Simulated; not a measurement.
HoTe: single-point calculation (part 1 of 2)

- system: HoTe (2 atoms in the cell)
- method: DFT, PBE, PAW with the program's default frozen-core files, fully relativistic files with spin-orbit coupling

The structure derives from an entry of the Crystallography Open Database. It belongs to a series of runs on one base structure; here: spin-orbit coupling, moments along 001, PAW files. Figures and captions count atoms from 1; the log counts them from 0 in places.

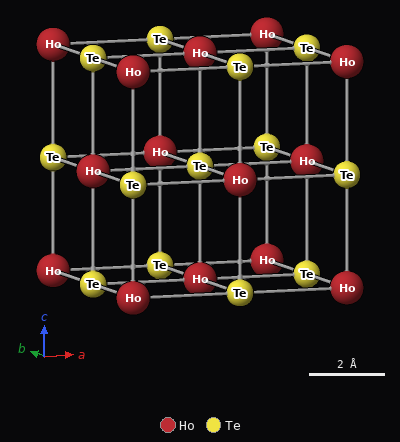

**Figure 1.** The structure as given in the input (ball-and-stick view of the cell 4 times as large as that of the calculation, set on its symmetry axes, seen slightly off an axis). Near neighbours in the crystal (not all of them lie inside the picture): Ho has 6 Te at 3.04 to 3.05 Å; Te has 6 Ho at 3.04 to 3.05 Å.

**Input**
```yaml
crystal:
  lattice:
    - [0.0, 3.045, 3.045]
    - [3.045, 0.0, 3.045]
    - [3.045, 3.045, 0.0]
  atoms:
    - { symbol: Ho, position: [0.0, 0.0, 0.0], spin: 3.3, spin_axis: [0.0, 0.0, 1.0] }
    - { symbol: Te, position: [0.5, 0.5, 0.5] }
magnetization:
  noncollinear: true
  spin_orbit: true
kpoints:
  mp_grid: { grid: [7, 7, 7] }
scf:
  occupations: { method: fermi_dirac, width: 0.025 }
  convergence: { dr2_threshold: 1.0e-09 }
  max_iter: 120
hamiltonian:
  xc: pbe
  pseudopotentials: { kind: paw_fr }
output:
  eigenvalues: false
  hubbard: { sites: [{ species: Ho, l: f }] }
```

Hardware: 4 threads of Arm Neoverse V2, 24 GiB of memory available, shared host.

Command:
```bash
dft run input.yaml --threads 4 --pin off --max-ram 7168MiB --backend cpu --events-out ev --progress --plain --runs-dir out
```

**Log**
```
settings of this run that can trade accuracy for cost: output.eigenvalues: false. Do not mix this run's numbers with those of runs without the same settings; the input reference describes each key
Ho: projections on atomic orbitals take those of the free atom [Kr 4d10] 4f11 5s2 5p6 5d0 6s2, of charge +0.00 (hamiltonian.pseudopotentials.projection_atoms); the dataset's partial waves leave at most 4.4e-4 of an orbital's norm unspanned inside its sphere
band count auto-derived: 48 (N_el = 37.0; filled up to band 37; 46 by the electrons, moments and atoms)
Engine: dft, aarch64-unknown-linux-gnu
Pseudopotentials: kind: paw_fr
Pseudopotential: Ho, paw_fr, valence charge 21, recommended cutoff 420 eV (normal), Ho.paw#standard-fr
Pseudopotential: Te, paw_fr, valence charge 16, recommended cutoff 420 eV (normal), Te.paw#standard-fr
Functional definition: PBE
  parameter kappa = 0.804
  parameter beta = 0.06672455060314922
  exchange = pbe_x(kappa = kappa, mu = beta*pi^2/3)
  correlation = pbe_c(beta = beta)
Crystal: 2 atoms, lattice volume = 56.467 Å³
Basis set: ecut = 420 eV, 1067 PW (Γ)
Bands: 48, of which v1, the nominal top of the filled ones, is band 37 counted from 1 (36 counted from 0)
Symmetry: 8 space group operations + 8 with time reversal
Magnetic group: BNS 139.537 (UNI 1197), of the structure as read, at distance tolerance 3.8e-5 Å
k-points: 40 of 343 (time reversal used)
Projection manifold: j_resolved (fully-relativistic pseudo-atomic orbitals)
Non-local potential: Ho, projectors of the file, l = 0: 3, l = 1: 4, l = 2: 4, l = 3: 6
Non-local potential: Te, projectors of the file, l = 0: 2, l = 1: 4, l = 2: 4, l = 3: 4
PAW form: soft (Blöchl's): semilocal exchange-correlation on the pseudo side does not see the compensation charge
PAW one-centre angular grid: Ho, 590 points (default); XC on 64 Gauss nodes
PAW one-centre angular grid: Te, 590 points (default); XC on 64 Gauss nodes
Initial density: superposition of atomic densities (chi_scale 0.1, normalization cell, long waves kept (reshape's long-wave potential 0.00 eV rms))
Starting moments: Σ|m| = 3.3 μB on 1 of 2 sites
Initial wavefunctions: pseudopotential atomic-orbital guess
Functional: x = pbe(κ = 0.804, μ = 0.2195149727645171), c = pbe(β = 0.06672455060314922)
SCF iter   1: F=—  HF=-18320.746863 eV  |F-HF|=—  |Δ(HF+E_count)|=         —  Δρ=1.57e-1  dr2=3.69e0  dr2_m=3.24e0  ethr=3.10e-3  |M|=3.19e0 ∫|m|=3.31e0 μB  |m|>n=0.0e0 m-floor=0.0e0 τ_xc=0.0e0 mc-row=0.0e0  β_m=0.30  ⟨swp⟩=6.2  Hψ=8619  notcnv=0
Mixer restart at iter 1: flushing history
preconditioner: auto → Kerker (q_TF=auto, 2.543 Å⁻¹)  [metal: Δε(μ)=0.009 eV  Ē_g=8.907 eV  σ=0.025 eV  W_gap=0.09  n_scr=14 (ndim 8)  ℏωp=23.7 eV  f_vac=0.000  D(μ)=10.08/eV (n_scr^D=168)]
spin=Noncollinear: Kerker preconditioning applied to the charge; magnetization (m_x, m_y, m_z) channels mix plain (no charge-response kernel on spin).
SCF iter   2: F=—  HF=-18318.298463 eV  |F-HF|=—  |Δ(HF+E_count)|=    2.45e0  Δρ=1.15e-1  dr2=1.40e0  dr2_m=1.74e0  ethr=3.10e-3  |M|=3.19e0 ∫|m|=3.30e0 μB  |m|>n=0.0e0 m-floor=0.0e0 τ_xc=1.4e-3 mc-row=0.0e0  β_m=0.61  ⟨swp⟩=4.7  Hψ=3627  notcnv=0  defer=175
SCF iter   3: F=—  HF=-18318.849358 eV  |F-HF|=—  |Δ(HF+E_count)|=   5.51e-1  Δρ=4.42e-2  dr2=1.05e0  dr2_m=2.04e-2  ethr=3.10e-3  |M|=3.13e0 ∫|m|=3.20e0 μB  |m|>n=0.0e0 m-floor=0.0e0 τ_xc=1.2e-3 mc-row=0.0e0  β_m=0.49  ⟨swp⟩=3.0  Hψ=4138  notcnv=0  defer=140
SCF iter   4: F=—  HF=-18317.651722 eV  |F-HF|=—  |Δ(HF+E_count)|=    1.20e0  Δρ=6.04e-3  dr2=1.96e-2  dr2_m=4.64e-4  ethr=2.85e-3  |M|=3.14e0 ∫|m|=3.26e0 μB  |m|>n=0.0e0 m-floor=0.0e0 τ_xc=7.8e-4 mc-row=0.0e0  β_m=0.74  ⟨swp⟩=4.5  Hψ=4362  notcnv=0  defer=124
SCF iter   5: F=—  HF=-18317.695039 eV  |F-HF|=—  |Δ(HF+E_count)|=   4.33e-2  Δρ=6.59e-3  dr2=1.43e-2  dr2_m=1.76e-3  ethr=5.31e-5  |M|=3.15e0 ∫|m|=3.29e0 μB  |m|>n=0.0e0 m-floor=0.0e0 τ_xc=9.6e-4 mc-row=0.0e0  β_m=0.87  ⟨swp⟩=4.2  Hψ=4416  notcnv=0  defer=81
SCF iter   6: F=—  HF=-18317.691166 eV  |F-HF|=—  |Δ(HF+E_count)|=   3.87e-3  Δρ=4.89e-3  dr2=1.12e-2  dr2_m=1.05e-3  ethr=3.86e-5  |M|=3.15e0 ∫|m|=3.33e0 μB  |m|>n=0.0e0 m-floor=0.0e0 τ_xc=1.0e-3 mc-row=0.0e0  β_m=0.94  ⟨swp⟩=2.2  Hψ=3772  notcnv=0  defer=81
SCF iter   7: F=—  HF=-18317.662279 eV  |F-HF|=—  |Δ(HF+E_count)|=   2.89e-2  Δρ=1.32e-3  dr2=8.31e-4  dr2_m=2.27e-4  ethr=3.02e-5  |M|=3.16e0 ∫|m|=3.34e0 μB  |m|>n=0.0e0 m-floor=0.0e0 τ_xc=1.1e-3 mc-row=0.0e0  β_m=0.91  ⟨swp⟩=3.1  Hψ=4029  notcnv=0  defer=81
SCF iter   8: F=—  HF=-18317.661040 eV  |F-HF|=—  |Δ(HF+E_count)|=         —  Δρ=1.52e-2  dr2=1.44e-2  dr2_m=4.29e-2  ethr=2.25e-6  |M|=3.20e0 ∫|m|=3.36e0 μB  |m|>n=0.0e0 m-floor=0.0e0 τ_xc=1.1e-3 mc-row=0.0e0  β_m=0.91  ⟨swp⟩=2.0  Hψ=3942  notcnv=0  defer=82
Mixer restart at iter 8: flushing history
SCF iter   9: F=—  HF=-18317.955360 eV  |F-HF|=—  |Δ(HF+E_count)|=   2.94e-1  Δρ=6.21e-3  dr2=9.68e-4  dr2_m=6.96e-3  ethr=2.25e-6  |M|=3.16e0 ∫|m|=3.31e0 μB  |m|>n=0.0e0 m-floor=0.0e0 τ_xc=2.7e-3 mc-row=0.0e0  β_m=0.96  ⟨swp⟩=3.6  Hψ=5191  notcnv=0  defer=86
SCF iter  10: F=—  HF=-18317.979640 eV  |F-HF|=—  |Δ(HF+E_count)|=   2.43e-2  Δρ=4.04e-3  dr2=8.44e-4  dr2_m=2.46e-3  ethr=2.25e-6  |M|=3.13e0 ∫|m|=3.28e0 μB  |m|>n=0.0e0 m-floor=0.0e0 τ_xc=3.7e-3 mc-row=0.0e0  β_m=0.98  ⟨swp⟩=3.1  Hψ=4620  notcnv=0  defer=83
SCF iter  11: F=—  HF=-18317.999286 eV  |F-HF|=—  |Δ(HF+E_count)|=   1.96e-2  Δρ=5.34e-3  dr2=1.16e-2  dr2_m=6.96e-4  ethr=2.25e-6  |M|=3.11e0 ∫|m|=3.25e0 μB  |m|>n=0.0e0 m-floor=0.0e0 τ_xc=4.3e-3 mc-row=0.0e0  β_m=0.72  ⟨swp⟩=3.9  Hψ=5150  notcnv=0  defer=83  recentre
SCF iter  12: F=—  HF=-18317.981083 eV  |F-HF|=—  |Δ(HF+E_count)|=   1.82e-2  Δρ=4.80e-4  dr2=7.05e-5  dr2_m=1.33e-5  ethr=2.25e-6  |M|=3.10e0 ∫|m|=3.25e0 μB  |m|>n=0.0e0 m-floor=0.0e0 τ_xc=4.5e-3 mc-row=0.0e0  β_m=0.83  ⟨swp⟩=3.5  Hψ=4928  notcnv=0  defer=103
SCF iter  13: F=—  HF=-18317.980877 eV  |F-HF|=—  |Δ(HF+E_count)|=         —  Δρ=6.42e-4  dr2=1.85e-4  dr2_m=5.36e-5  ethr=1.90e-7  |M|=3.11e0 ∫|m|=3.26e0 μB  |m|>n=0.0e0 m-floor=0.0e0 τ_xc=4.4e-3 mc-row=0.0e0  β_m=0.83  ⟨swp⟩=2.0  Hψ=3571  notcnv=0  defer=103
Mixer restart at iter 13: flushing history
SCF iter  14: F=—  HF=-18317.981553 eV  |F-HF|=—  |Δ(HF+E_count)|=   6.76e-4  Δρ=3.86e-3  dr2=6.78e-3  dr2_m=1.04e-3  ethr=1.90e-7  |M|=3.09e0 ∫|m|=3.23e0 μB  |m|>n=0.0e0 m-floor=0.0e0 τ_xc=4.4e-3 mc-row=0.0e0  β_m=0.35  ⟨swp⟩=3.0  Hψ=4075  notcnv=0  defer=103  recentre
SCF iter  15: F=—  HF=-18317.980871 eV  |F-HF|=—  |Δ(HF+E_count)|=   6.82e-4  Δρ=4.23e-4  dr2=8.27e-5  dr2_m=2.33e-5  ethr=1.90e-7  |M|=3.11e0 ∫|m|=3.26e0 μB  |m|>n=0.0e0 m-floor=0.0e0 τ_xc=4.4e-3 mc-row=0.0e0  β_m=0.37  ⟨swp⟩=3.0  Hψ=4102  notcnv=0  defer=103
SCF iter  16: F=—  HF=-18317.980866 eV  |F-HF|=—  |Δ(HF+E_count)|=   5.07e-6  Δρ=8.73e-5  dr2=2.77e-6  dr2_m=1.24e-7  ethr=1.90e-7  |M|=3.11e0 ∫|m|=3.25e0 μB  |m|>n=0.0e0 m-floor=0.0e0 τ_xc=4.4e-3 mc-row=0.0e0  β_m=0.56  ⟨swp⟩=1.2  Hψ=1830  notcnv=0  defer=103
SCF iter  17: F=—  HF=-18317.980866 eV  |F-HF|=—  |Δ(HF+E_count)|=   2.38e-7  Δρ=3.65e-5  dr2=5.55e-7  dr2_m=2.17e-8  ethr=7.50e-9  |M|=3.11e0 ∫|m|=3.25e0 μB  |m|>n=0.0e0 m-floor=0.0e0 τ_xc=4.4e-3 mc-row=0.0e0  β_m=0.77  ⟨swp⟩=2.0  Hψ=2341  notcnv=0  defer=103
SCF iter  18: F=—  HF=-18317.980866 eV  |F-HF|=—  |Δ(HF+E_count)|=   6.80e-8  Δρ=3.06e-5  dr2=4.91e-7  dr2_m=6.15e-8  ethr=1.50e-9  |M|=3.11e0 ∫|m|=3.25e0 μB  |m|>n=0.0e0 m-floor=0.0e0 τ_xc=4.4e-3 mc-row=0.0e0  β_m=0.63  ⟨swp⟩=2.0  Hψ=2002  notcnv=0  defer=103
SCF iter  19: F=—  HF=-18317.980866 eV  |F-HF|=—  |Δ(HF+E_count)|=   2.15e-8  Δρ=1.53e-5  dr2=9.60e-8  dr2_m=2.55e-8  ethr=1.33e-9  |M|=3.11e0 ∫|m|=3.25e0 μB  |m|>n=0.0e0 m-floor=0.0e0 τ_xc=4.4e-3 mc-row=0.0e0  β_m=0.82  ⟨swp⟩=2.0  Hψ=3282  notcnv=0  defer=103
SCF iter  20: F=—  HF=-18317.980866 eV  |F-HF|=—  |Δ(HF+E_count)|=   2.40e-9  Δρ=1.57e-6  dr2=7.69e-10  dr2_m=1.89e-10  ethr=2.70e-12  |M|=3.11e0 ∫|m|=3.25e0 μB  |m|>n=0.0e0 m-floor=0.0e0 τ_xc=4.4e-3 mc-row=0.0e0  β_m=0.91  ⟨swp⟩=2.4  Hψ=6406  notcnv=0
SCF iter  21: F=—  HF=-18317.980866 eV  |F-HF|=—  |Δ(HF+E_count)|=  5.42e-10  Δρ=2.31e-6  dr2=1.81e-9  dr2_m=6.97e-10  ethr=2.08e-12  |M|=3.11e0 ∫|m|=3.25e0 μB  |m|>n=0.0e0 m-floor=0.0e0 τ_xc=4.4e-3 mc-row=0.0e0  β_m=0.77  ⟨swp⟩=3.4  Hψ=5086  notcnv=0
SCF iter  22: F=-18317.980866 eV  HF=-18317.980866 eV  |F-HF|=6.04e-10  |Δ(HF+E_count)|=  1.24e-10  Δρ=1.03e-6  dr2=3.21e-10  dr2_m=1.39e-10  ethr=2.08e-12  |M|=3.11e0 ∫|m|=3.25e0 μB  |m|>n=0.0e0 m-floor=0.0e0 τ_xc=4.4e-3 mc-row=0.0e0  ⟨swp⟩=1.1  Hψ=3932  notcnv=0
SCF 1 converged in 22 iterations: F = -18317.980866 eV  dr2 = 3.21e-10
  greatest PAW one-centre occupation: 0.997 electrons in one spin orbital (limit 2), on the Te atom at site 1 (counted from 0), in its partial waves of l = 2
Symmetry: 4 space group operations + 4 with time reversal
k-points: 64 of 343 (time reversal used)
Projection manifold: j_resolved (fully-relativistic pseudo-atomic orbitals)
```

Timing: the run behind this (2 atoms in its input) took 72 s of wall time on 4 threads of Arm Neoverse V2. The machine was shared, so the time is rough. The program was a development build.
